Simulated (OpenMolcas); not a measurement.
**Cr³⁺: multiconfigurational calculation**

System: Cr³⁺, among 2 point charges of −1.6 e at 2.08 Å, linear (D∞h), whose field is part of the energies.
Method: state-averaged SS-CASPT2, IPEA shift 0.25, imaginary shift 0.1 hartree, closed shells 3s 3p correlated, active space 3 electrons in the shell 3d, basis ANO-RCC-VDZP, DKH2 scalar Hamiltonian, spin-orbit coupling by RASSI with atomic mean-field integrals (OpenMolcas).

**The input**
```
&GATEWAY
Coord
1

Cr 0.0 0.0 0.0
Basis=ANO-RCC-VDZP
Group=XYZ
NoMove
AngMom=0.0 0.0 0.0
AMFI
XField
1 Angstrom 0
0.000000 0.000000 2.080000 -1.600000
&SEWARD
&RASSCF
FileOrb=start.orb
Symmetry=1
Spin=4
nActEl=3 0 0
Inactive=3 6
Ras2=5 0
CIRoot=10 10 1
SDav=10
CIMx=300
Iter=120 100
PrWF=0.3
OrbListing=Nothing
MaxOrb=0
>>> COPY $Project.JobIph JOB001
&RASSCF
FileOrb=start.orb
Symmetry=1
Spin=2
nActEl=3 0 0
Inactive=3 6
Ras2=5 0
CIRoot=40 40 1
SDav=40
CIMx=300
Iter=120 100
PrWF=0.3
OrbListing=Nothing
MaxOrb=0
>>> COPY $Project.JobIph JOB002
&RASSI
NrOfJobIphs=2 10 40
1 2 3 4 5 6 7 8 9 10
1 2 3 4 5 6 7 8 9 10 11 12 13 14 15 16 17 18 19 20 21 22 23 24 25 26 27
28 29 30 31 32 33 34 35 36 37 38 39 40
IphNames
JOB001
JOB002
EJob
SpinOrbit
DIPRint=1.0
SOCoupling=1000.0
Subsets=2
Property=9
'ANGMOM' 1 'ANGMOM' 2 'ANGMOM' 3 'MLTPL  1' 1 'MLTPL  1' 2 'MLTPL  1' 3
'AMFI' 1 'AMFI' 2 'AMFI' 3
SOProperty=3
'ANGMOM' 1 'ANGMOM' 2 'ANGMOM' 3
>>> COPY JOB001 $Project.JobIph
&CASPT2
Multistate=10 1 2 3 4 5 6 7 8 9 10
NoMult
Frozen=2 3
IPEA=0.25
Imaginary=0.1
MaxIter=60
WThr=0.0 0.3 0.05
PrWF=0.5
NoMix
>>> COPY JOB002 $Project.JobIph
&CASPT2
Multistate=40 1 2 3 4 5 6 7 8 9 10 11 12 13 14 15 16 17 18 19 20 21 22
23 24 25 26 27 28 29 30 31 32 33 34 35 36 37 38 39 40
NoMult
Frozen=2 3
IPEA=0.25
Imaginary=0.1
MaxIter=60
WThr=0.0 0.3 0.05
PrWF=0.5
NoMix
```

The file start.orb holds starting orbitals from an earlier step. A driver script formed the levels outside the program, from RASSI's spin-orbit matrix and the CASPT2 energies (for multi-state variants, the effective Hamiltonian), averaged over the components of each term or state. The log and the time are those of the CASPT2 step.

Launched with:
```bash
OMP_NUM_THREADS=1 MOLCAS_MEM=1689 MOLCAS_PROJECT=a pymolcas a.inp > a.log  # once for each step of the input, in one work folder
```

**Output (extracts)**
```
--- CASPT2 ---
Orbital specifications:
      -----------------------

      Symmetry species                           1   2
                                                ag  au
      Frozen orbitals                            2   3
      Inactive orbitals                          1   3
      Active orbitals                            5   0
      Secondary orbitals                         7  13
      Deleted orbitals                           0   0
      Number of basis functions                 15  19
Type of calculation                        SS-CASPT2
      Fock operator                              state-specific
      IPEA shift                                 0.25
      Real shift                                 0.00
      Imaginary shift                            0.10
      The input orbitals will be transformed to quasi-canonical
Reference energy:       -1050.2185392494
      E2 (Non-variational):      -0.2579021354
      Shift correction:          -0.0000861882
      E2 (Variational):          -0.2579883237
      Total energy:           -1050.4765275731
      Residual norm:              0.0000005165
      Reference weight:           0.95830
      Contributions to the CASPT2 correlation energy
      Active & Virtual Only:         -0.0169708828
      One Inactive Excited:          -0.1119072059
      Two Inactive Excited:          -0.1290240468
Reference energy:       -1050.2185392494
      E2 (Non-variational):      -0.2579021322
      Shift correction:          -0.0000861882
      E2 (Variational):          -0.2579883204
      Total energy:           -1050.4765275698
      Residual norm:              0.0000005165
      Reference weight:           0.95830
      Contributions to the CASPT2 correlation energy
      Active & Virtual Only:         -0.0169708805
      One Inactive Excited:          -0.1119072049
      Two Inactive Excited:          -0.1290240468
::    CASPT2 Root  1     Total energy:  -1050.47652757
::    CASPT2 Root  2     Total energy:  -1050.47652757
::    CASPT2 Root  3     Total energy:  -1050.47278744
::    CASPT2 Root  4     Total energy:  -1050.46375145
::    CASPT2 Root  5     Total energy:  -1050.46375135
::    CASPT2 Root  6     Total energy:  -1050.45297267
::    CASPT2 Root  7     Total energy:  -1050.45297267
::    CASPT2 Root  8     Total energy:  -1050.40540921
::    CASPT2 Root  9     Total energy:  -1050.40540921
::    CASPT2 Root 10     Total energy:  -1050.36099411
--- CASPT2 ---
Orbital specifications:
      -----------------------

      Symmetry species                           1   2
                                                ag  au
      Frozen orbitals                            2   3
      Inactive orbitals                          1   3
      Active orbitals                            5   0
      Secondary orbitals                         7  13
      Deleted orbitals                           0   0
      Number of basis functions                 15  19
Type of calculation                        SS-CASPT2
      Fock operator                              state-specific
      IPEA shift                                 0.25
      Real shift                                 0.00
      Imaginary shift                            0.10
      The input orbitals will be transformed to quasi-canonical
Reference energy:       -1050.1382783649
      E2 (Non-variational):      -0.2676121087
      Shift correction:          -0.0001568296
      E2 (Variational):          -0.2677689384
      Total energy:           -1050.4060473033
      Residual norm:              0.0000005447
      Reference weight:           0.95364
      Contributions to the CASPT2 correlation energy
      Active & Virtual Only:         -0.0206596648
      One Inactive Excited:          -0.1170192164
      Two Inactive Excited:          -0.1299332276
Reference energy:       -1050.1382783649
      E2 (Non-variational):      -0.2676078540
      Shift correction:          -0.0001572418
      E2 (Variational):          -0.2677650958
      Total energy:           -1050.4060434607
      Residual norm:              0.0000005463
      Reference weight:           0.95363
      Contributions to the CASPT2 correlation energy
      Active & Virtual Only:         -0.0206615492
      One Inactive Excited:          -0.1170162333
      Two Inactive Excited:          -0.1299300715
::    CASPT2 Root  1     Total energy:  -1050.40604730
::    CASPT2 Root  2     Total energy:  -1050.40604346
::    CASPT2 Root  3     Total energy:  -1050.40427519
::    CASPT2 Root  4     Total energy:  -1050.40427548
::    CASPT2 Root  5     Total energy:  -1050.39602366
::    CASPT2 Root  6     Total energy:  -1050.39602388
::    CASPT2 Root  7     Total energy:  -1050.39836119
::    CASPT2 Root  8     Total energy:  -1050.39839019
::    CASPT2 Root  9     Total energy:  -1050.39750773
::    CASPT2 Root 10     Total energy:  -1050.39750773
::    CASPT2 Root 11     Total energy:  -1050.39300291
::    CASPT2 Root 12     Total energy:  -1050.38900745
::    CASPT2 Root 13     Total energy:  -1050.38900745
::    CASPT2 Root 14     Total energy:  -1050.38625025
::    CASPT2 Root 15     Total energy:  -1050.37427090
::    CASPT2 Root 16     Total energy:  -1050.37426200
::    CASPT2 Root 17     Total energy:  -1050.38063361
::    CASPT2 Root 18     Total energy:  -1050.36858640
::    CASPT2 Root 19     Total energy:  -1050.36860643
::    CASPT2 Root 20     Total energy:  -1050.35832234
::    CASPT2 Root 21     Total energy:  -1050.35831010
::    CASPT2 Root 22     Total energy:  -1050.35349095
::    CASPT2 Root 23     Total energy:  -1050.35317693
::    CASPT2 Root 24     Total energy:  -1050.35317693
::    CASPT2 Root 25     Total energy:  -1050.35353487
::    CASPT2 Root 26     Total energy:  -1050.35353487
::    CASPT2 Root 27     Total energy:  -1050.34556172
::    CASPT2 Root 28     Total energy:  -1050.34558024
::    CASPT2 Root 29     Total energy:  -1050.30720425
::    CASPT2 Root 30     Total energy:  -1050.30721847
```

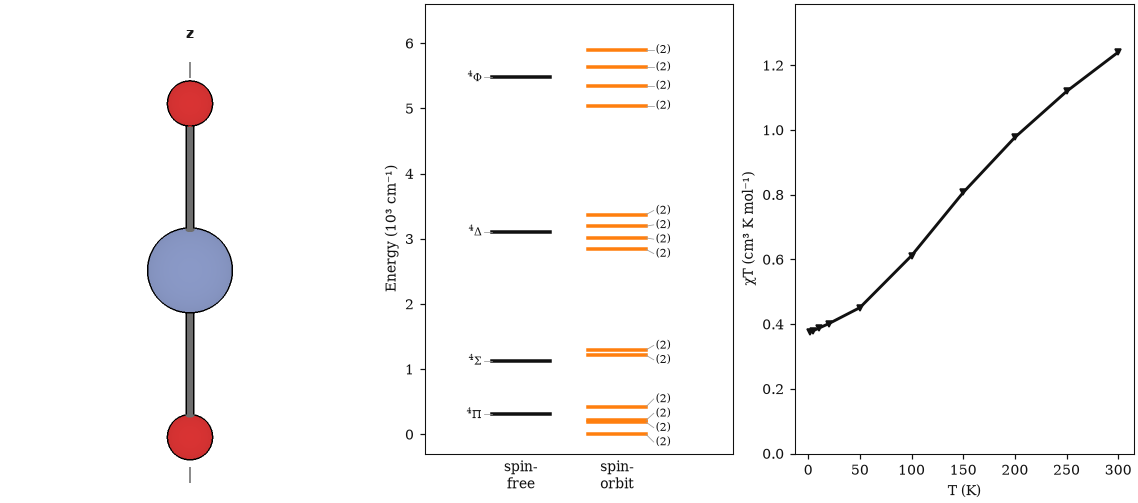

Fig. 1: Cr³⁺ (3d³) among 2 point charges of −1.6 e at 2.08 Å, arranged as: linear (D∞h), with its levels and susceptibility. Labels give the representation in O, Td, D4 or D3 as the site allows (double group for half-integer spin) where it could be assigned and, in brackets, the degeneracy; spin-free states, where drawn, share the zero of the spin-orbit levels. Powder susceptibility by Van Vleck's formula. The ground level is a Kramers doublet, 100 % from states of spin multiplicity 4. Its principal g values are 1.78, 1.78 and 2.36. The next level lies at 187 cm⁻¹. The lowest spin-free state is ⁴Π, from the free-ion F term; of the same spin there follow at 821 cm⁻¹ (⁴Σ), 2,800 cm⁻¹ (⁴Δ) and 5,170 cm⁻¹ (⁴Φ) above it. χT is 0.376 cm³ K mol⁻¹ at 2 K and 1.24 at 300 K, an effective moment of 3.15 μB.

**Key numbers**

- outcome: converged
- energy of the lowest spin-free term: −1050.47653 hartree
- energy of the lowest spin-orbit level: −1050.47793 hartree
- CASPT2 correlation energy: −0.2580 hartree
- largest spread among components of a term: 35.3 cm⁻¹
- lowest reference weight: 0.949
- hardware: 1 thread of Arm Neoverse V2, 24 GiB of memory available, shared host
- wall time: 2.7 s
- peak memory: 0.35 GiB

**Notes**

To bear in mind: point charges lack covalency, field too small at true ligand charges.
